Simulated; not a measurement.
# Geometry relaxation, with input and output: HF

System: HF.
Method: RKS PBE0-D4/def2-TZVP.

Figures and captions count atoms from 1; the log counts them from 0 in places.

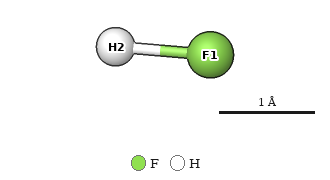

Figure 1. The starting structure (ball-and-stick view, seen at a tilt; atoms are numbered from 1 in the order of the input). Bond lengths as drawn: F–H 1.02 Å.

### Input
```yaml
crystal:
  periodic: [false, false, false]
  atoms:
    - {symbol: F, position_ang: [0.758757, -1.205356, 0.854553]}
    - {symbol: H, position_ang: [1.426753, -0.715780, 0.265128]}
basis:
  gaussian: {orbitals: def2-TZVP}
hamiltonian: {xc: pbe0, dispersion: d4}
relax: {f_tol: 0.005, max_steps: 200}
```

Launched with:
```bash
dft run in.yaml --threads 4 --pin off --events-out ev --progress --plain --max-ram 66560MiB --backend cpu
```

### The program's output
```
Functional definition: PBE0
  name "PBE0"
  cite "Adamo & Barone, J. Chem. Phys. 110, 6158 (1999) doi:10.1063/1.478522"
  cite "Perdew, Burke & Ernzerhof, Phys. Rev. Lett. 77, 3865 (1996) doi:10.1103/PhysRevLett.77.3865"
  parent pbe
  parameter a = 0.25
  parameter kappa = 0.804
  parameter beta = 0.06672455060314922
  exchange = (1 - a)*pbe_x(kappa = kappa, mu = beta*pi^2/3) + a*exact_x
  correlation = pbe_c(beta = beta)
200 factors; their error is unknown
mean field evaluation 1: about -2730.1380 eV, gradient 3.1e1 eV
mean field evaluation 2: about -2728.3863 eV, gradient 4.9e1 eV
mean field evaluation 4: about -2731.5632 eV, gradient 1.8e-1 eV
mean field evaluation 8: about -2731.5758 eV, gradient 1.8e-3 eV
mean field -2731.57579242 eV, -100.3835588427 hartree, gradient 6.5e-6 eV, S^2 0.000000; 0 other end points of the search recorded, 0 dependent functions left out
the calculation of the forces begins
reference -2731.57580180 eV, -100.3835591874 hartree; 5, 5 occupied and 32, 32 virtual orbitals, 200 factors
relax step   1: F+E_penalty+E_count = -2731.57733758 eV  Δ(F+E_penalty+E_count) = +0.000e0 eV  max|allowed force component| = 2.747e0 eV/Å  Δτ_max = 0.0000 Å  (21 SCF iters, accepted)
these checks for a lower state are left out or cut short: starts, cluster_reference, orbital_swaps, neighbouring_geometries, increment
200 factors; their error is unknown
mean field evaluation 16: about -2731.7844 eV, gradient 1.9e-1 eV
mean field -2731.78439875 eV, -100.3912249841 hartree, gradient 2.6e-5 eV, S^2 0.000000; 0 other end points of the search recorded, 0 dependent functions left out
the calculation of the forces begins
reference -2731.78440754 eV, -100.3912253071 hartree; 5, 5 occupied and 32, 32 virtual orbitals, 200 factors
relax step   2: F+E_penalty+E_count = -2731.78592009 eV  Δ(F+E_penalty+E_count) = -2.086e-1 eV  max|allowed force component| = 8.977e-1 eV/Å  Δτ_max = 0.0359 Å  (24 SCF iters, accepted)
these checks for a lower state are left out or cut short: starts, cluster_reference, orbital_swaps, neighbouring_geometries, increment
200 factors; their error is unknown
mean field -2731.80015541 eV, -100.3918040307 hartree, gradient 2.6e-5 eV, S^2 0.000000; 0 other end points of the search recorded, 0 dependent functions left out
the calculation of the forces begins
reference -2731.80016374 eV, -100.3918043369 hartree; 5, 5 occupied and 32, 32 virtual orbitals, 200 factors
relax step   3: F+E_penalty+E_count = -2731.80166638 eV  Δ(F+E_penalty+E_count) = -1.575e-2 eV  max|allowed force component| = 2.897e-1 eV/Å  Δτ_max = 0.0158 Å  (24 SCF iters, accepted)
these checks for a lower state are left out or cut short: starts, cluster_reference, orbital_swaps, neighbouring_geometries, increment
200 factors; their error is unknown
mean field evaluation 32: about -2731.8017 eV, gradient 1.9e-1 eV
mean field -2731.80167933 eV, -100.3918600336 hartree, gradient 2.5e-5 eV, S^2 0.000000; 0 other end points of the search recorded, 0 dependent functions left out
the calculation of the forces begins
reference -2731.80168778 eV, -100.3918603442 hartree; 5, 5 occupied and 32, 32 virtual orbitals, 200 factors
relax step   4: F+E_penalty+E_count = -2731.80319289 eV  Δ(F+E_penalty+E_count) = -1.527e-3 eV  max|allowed force component| = 3.261e-2 eV/Å  Δτ_max = 0.0039 Å  (25 SCF iters, accepted)
these checks for a lower state are left out or cut short: starts, cluster_reference, orbital_swaps, neighbouring_geometries, increment
200 factors; their error is unknown
mean field -2731.80169418 eV, -100.3918605795 hartree, gradient 2.5e-5 eV, S^2 0.000000; 0 other end points of the search recorded, 0 dependent functions left out
the calculation of the forces begins
reference -2731.80170261 eV, -100.3918608893 hartree; 5, 5 occupied and 32, 32 virtual orbitals, 200 factors
relax step   5: F+E_penalty+E_count = -2731.80320733 eV  Δ(F+E_penalty+E_count) = -1.444e-5 eV  max|allowed force component| = 1.765e-2 eV/Å  Δτ_max = 0.0006 Å  (25 SCF iters, accepted)
these checks for a lower state are left out or cut short: starts, cluster_reference, orbital_swaps, neighbouring_geometries, increment
200 factors; their error is unknown
mean field -2731.80169997 eV, -100.3918607921 hartree, gradient 2.5e-5 eV, S^2 0.000000; 0 other end points of the search recorded, 0 dependent functions left out
the calculation of the forces begins
reference -2731.80170840 eV, -100.3918611022 hartree; 5, 5 occupied and 32, 32 virtual orbitals, 200 factors
relax step   6: F+E_penalty+E_count = -2731.80321326 eV  Δ(F+E_penalty+E_count) = -5.930e-6 eV  max|allowed force component| = 2.511e-5 eV/Å  Δτ_max = 0.0002 Å  (25 SCF iters, accepted)
200 factors; their error is unknown
mean field evaluation 64: about -2731.7890 eV, gradient 1.2e-1 eV
```

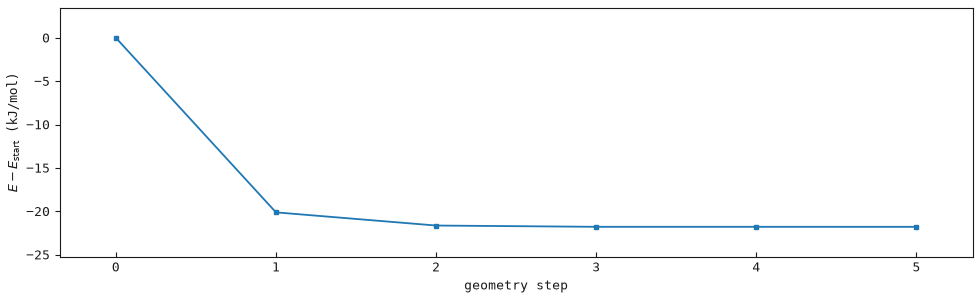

Figure 2. Progress of the relaxation, step by step (the first geometry is step 0 here and step 1 in the log).

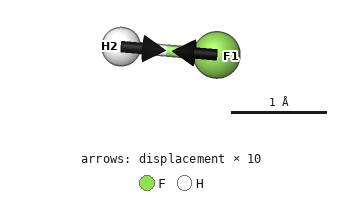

Figure 3. The starting structure with the displacements as black arrows, magnified 10 times (ball-and-stick view, seen at a tilt). The two geometries are laid on each other by the best rigid fit. The energy falls by 21.8 kJ/mol in 5 geometry steps. Largest force component: 2.7 eV/Å at the start, under 0.0001 eV/Å at the end. The largest moves after the best rigid fit, 0.048 Å, are those of F1 and H2. Largest moves by element: H 0.048 Å, F 0.048 Å. Among the contacts that change: F1–H2 1.017 → 0.920 Å. (Atoms are counted from 1 in the order of the input.)

```
mean field -2731.80169997 eV, -100.3918607921 hartree, gradient 2.5e-5 eV, S^2 0.000000; 1 other end points of the search recorded, 0 dependent functions left out
the calculation of the forces begins
reference -2731.80170840 eV, -100.3918611022 hartree; 5, 5 occupied and 32, 32 virtual orbitals, 200 factors
Total energy: -2731.80322170 eV, -100.3919167147 hartree
Atom 0 at     0.790455    -1.182125     0.826584 Å, force     0.000025     0.000018    -0.000022 eV/Å
Atom 1 at     1.395055    -0.739011     0.293097 Å, force    -0.000025    -0.000018     0.000022 eV/Å
Dipole moment:     0.263396     0.193044    -0.232415 e Å
```

### Trajectory as extended XYZ (Å, eV, eV/Å), 6 frames, from step=1 to step=6
```
2
Properties=species:S:1:pos:R:3:forces:R:3 step=1 energy=-2731.57734
F     0.7588   -1.2054    0.8546    2.7471   2.0134  -2.4240
H     1.4268   -0.7158    0.2651   -2.7471  -2.0134   2.4240
2
Properties=species:S:1:pos:R:3:forces:R:3 step=2 energy=-2731.78592
F     0.7824   -1.1880    0.8337    0.8977   0.6580  -0.7921
H     1.4031   -0.7331    0.2860   -0.8977  -0.6580   0.7921
2
Properties=species:S:1:pos:R:3:forces:R:3 step=3 energy=-2731.80167
F     0.7928   -1.1804    0.8245   -0.2897  -0.2123   0.2556
H     1.3927   -0.7407    0.2952    0.2897   0.2123  -0.2556
2
Properties=species:S:1:pos:R:3:forces:R:3 step=4 energy=-2731.80319
F     0.7902   -1.1823    0.8268    0.0326   0.0239  -0.0288
H     1.3953   -0.7388    0.2929   -0.0326  -0.0239   0.0288
2
Properties=species:S:1:pos:R:3:forces:R:3 step=5 energy=-2731.80321
F     0.7906   -1.1820    0.8265   -0.0177  -0.0129   0.0156
H     1.3949   -0.7391    0.2932    0.0177   0.0129  -0.0156
2
Properties=species:S:1:pos:R:3:forces:R:3 step=6 energy=-2731.80321
F     0.7905   -1.1821    0.8266    0.0000   0.0000   0.0000
H     1.3951   -0.7390    0.2931    0.0000   0.0000   0.0000
```

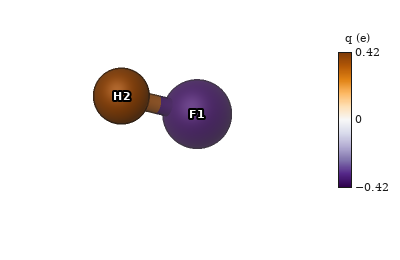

Figure 4. Mulliken charges, as the colour of each atom (ball-and-stick view, seen at a tilt; atoms are numbered from 1 in the order of the input). By element: F −0.40 and H +0.40 e.

### Summary

- outcome: converged
- total energy: −2731.8032 eV
- mean-field energy: −2731.8017 eV
- dispersion energy: −0.0015 eV
- SCF solution under orbital rotations: stable
- largest force (length of the vector) at the end: under 0.001 eV/Å
- dipole moment: 1.93 D
- hardware: 4 CPU threads, shared host
- wall time: 1 s (CPU time 2.2 s)
- peak memory: 0.6 GiB

Hardware: 4 threads of AMD EPYC 7R13. The machine was shared, and the program was a development build.
